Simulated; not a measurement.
**Geometry relaxation, with input and output: HCl**

The run: geometry relaxation of HCl. Method and program: RKS PBE0-D4/def2-TZVP.

Figures and captions count atoms from 1; the log counts them from 0 in places.

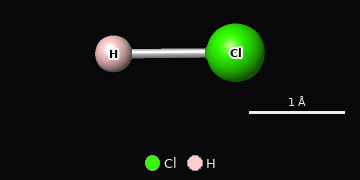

Figure 1. The input geometry (ball-and-stick view, seen on its broad side).

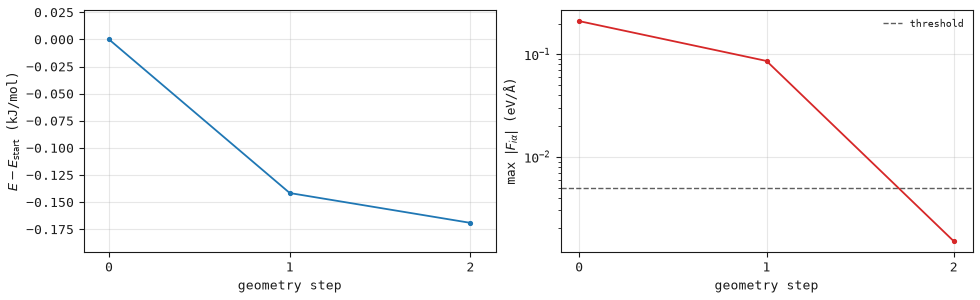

Figure 2. Progress of the relaxation, step by step (the first geometry is step 0 here and step 1 in the log). The largest moves after the best rigid fit, 0.005 Å, are those of Cl1 and H2. Largest moves by element: H 0.005 Å, Cl 0.005 Å. Among the contacts that change: Cl1–H2 1.289 → 1.279 Å. The energy falls by 0.17 kJ/mol in 2 geometry steps. The largest force component goes from 0.21 to 0.0015 eV/Å. (Atoms are counted from 1 in the order of the input.)

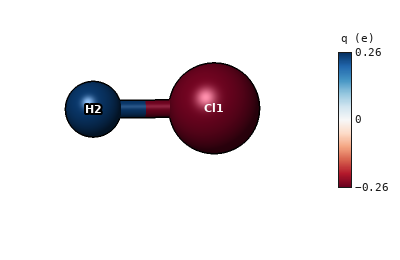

Figure 3. Mulliken charges, as the colour of each atom (ball-and-stick view, seen on its broad side; atoms are numbered from 1 in the order of the input; Mulliken charges depend strongly on the basis). By element: Cl −0.25 and H +0.25 e.

The input and output of the run follow.

Input:
```yaml
crystal:
  periodic: [false, false, false]
  atoms:
    - {symbol: Cl, position_ang: [-1.460577, -1.564175, 1.914764]}
    - {symbol: H, position_ang: [-0.757303, -0.867197, 1.088863]}
basis:
  gaussian: {orbitals: def2-TZVP}
hamiltonian: {xc: pbe0, dispersion: d4}
relax: {f_tol: 0.005, max_steps: 200}
```

Launched with:
```bash
dft run in.yaml --threads 4 --pin off --events-out ev --progress --plain --max-ram 9574MiB
```

What the program printed:
```
Functional definition: PBE0
  name "PBE0"
  cite "Adamo & Barone, J. Chem. Phys. 110, 6158 (1999) doi:10.1063/1.478522"
  cite "Perdew, Burke & Ernzerhof, Phys. Rev. Lett. 77, 3865 (1996) doi:10.1103/PhysRevLett.77.3865"
  parent pbe
  parameter a = 0.25
  parameter kappa = 0.804
  parameter beta = 0.06672455060314922
  exchange = (1 - a)*pbe_x(kappa = kappa, mu = beta*pi^2/3) + a*exact_x
  correlation = pbe_c(beta = beta)
312 factors; their error is unknown
mean field evaluation 1: about -12535.0573 eV, gradient 9.4e0 eV
mean field evaluation 2: about -12535.1365 eV, gradient 8.7e0 eV
mean field evaluation 4: about -12535.2761 eV, gradient 2.2e-1 eV
mean field evaluation 8: about -12535.3147 eV, gradient 5.8e-4 eV
mean field -12535.31469770 eV, -460.6643183991 hartree, gradient 4.2e-5 eV, S^2 0.000000; 0 other end points of the search recorded, 0 dependent functions left out
the calculation of the forces begins
reference -12535.31471310 eV, -460.6643189650 hartree; 9, 9 occupied and 34, 34 virtual orbitals, 312 factors
relax step   1: F+E_penalty+E_count = -12535.31928387 eV  Δ(F+E_penalty+E_count) = +0.000e0 eV  max|allowed force component| = 2.117e-1 eV/Å  Δτ_max = 0.0000 Å  (20 SCF iters, accepted)
these checks for a lower state are left out or cut short: starts, cluster_reference, orbital_swaps, neighbouring_geometries, increment
312 factors; their error is unknown
mean field evaluation 16: about -12535.3162 eV, gradient 9.5e-6 eV
mean field -12535.31616937 eV, -460.6643724818 hartree, gradient 9.8e-6 eV, S^2 0.000000; 0 other end points of the search recorded, 0 dependent functions left out
the calculation of the forces begins
reference -12535.31618473 eV, -460.6643730465 hartree; 9, 9 occupied and 34, 34 virtual orbitals, 312 factors
relax step   2: F+E_penalty+E_count = -12535.32075061 eV  Δ(F+E_penalty+E_count) = -1.467e-3 eV  max|allowed force component| = 8.645e-2 eV/Å  Δτ_max = 0.0031 Å  (24 SCF iters, accepted)
these checks for a lower state are left out or cut short: starts, cluster_reference, orbital_swaps, neighbouring_geometries, increment
312 factors; their error is unknown
mean field -12535.31645838 eV, -460.6643831028 hartree, gradient 1.0e-5 eV, S^2 0.000000; 0 other end points of the search recorded, 0 dependent functions left out
the calculation of the forces begins
reference -12535.31647372 eV, -460.6643836667 hartree; 9, 9 occupied and 34, 34 virtual orbitals, 312 factors
relax step   3: F+E_penalty+E_count = -12535.32103623 eV  Δ(F+E_penalty+E_count) = -2.856e-4 eV  max|allowed force component| = 1.501e-3 eV/Å  Δτ_max = 0.0021 Å  (26 SCF iters, accepted)
312 factors; their error is unknown
mean field evaluation 32: about -12535.1426 eV, gradient 8.7e0 eV
mean field -12535.31645838 eV, -460.6643831028 hartree, gradient 1.0e-5 eV, S^2 0.000000; 1 other end points of the search recorded, 0 dependent functions left out
the calculation of the forces begins
reference -12535.31647372 eV, -460.6643836667 hartree; 9, 9 occupied and 34, 34 virtual orbitals, 312 factors
Total energy: -12535.32105157 eV, -460.6645518996 hartree
Atom 0 at    -1.457692    -1.561316     1.911376 Å, force    -0.001278    -0.001266     0.001501 eV/Å
Atom 1 at    -0.760188    -0.870056     1.092251 Å, force     0.001278     0.001266    -0.001501 eV/Å
Dipole moment:     0.143232     0.141950    -0.168207 e Å
```

Trajectory as extended XYZ (Å, eV, eV/Å), 3 frames, from step=1 to step=3:
```
2
Properties=species:S:1:pos:R:3:forces:R:3 step=1 energy=-12535.31928
Cl   -1.4606   -1.5642    1.9148    0.1803   0.1786  -0.2117
H    -0.7573   -0.8672    1.0889   -0.1803  -0.1786   0.2117
2
Properties=species:S:1:pos:R:3:forces:R:3 step=2 energy=-12535.32075
Cl   -1.4589   -1.5625    1.9127    0.0736   0.0730  -0.0865
H    -0.7590   -0.8689    1.0909   -0.0736  -0.0730   0.0865
2
Properties=species:S:1:pos:R:3:forces:R:3 step=3 energy=-12535.32104
Cl   -1.4577   -1.5613    1.9114   -0.0013  -0.0013   0.0015
H    -0.7602   -0.8701    1.0923    0.0013   0.0013  -0.0015
```

Summary:

```json
{"quantity": "outcome", "value": "converged"}
{"quantity": "total energy", "value": "−12535.3211 eV"}
{"quantity": "mean-field energy", "value": "−12535.3165 eV"}
{"quantity": "dispersion energy", "value": "−0.0046 eV"}
{"quantity": "SCF solution under orbital rotations", "value": "stable"}
{"quantity": "largest force (length of the vector) at the end", "value": "0.002 eV/Å"}
{"quantity": "dipole moment", "value": "1.26 D"}
{"quantity": "hardware", "value": "4 threads of Arm Neoverse V1, 23 GiB of memory available, shared host"}
{"quantity": "wall time", "value": "0.55 s (CPU time 1.4 s)"}
{"quantity": "peak memory", "value": "0.46 GiB"}
```
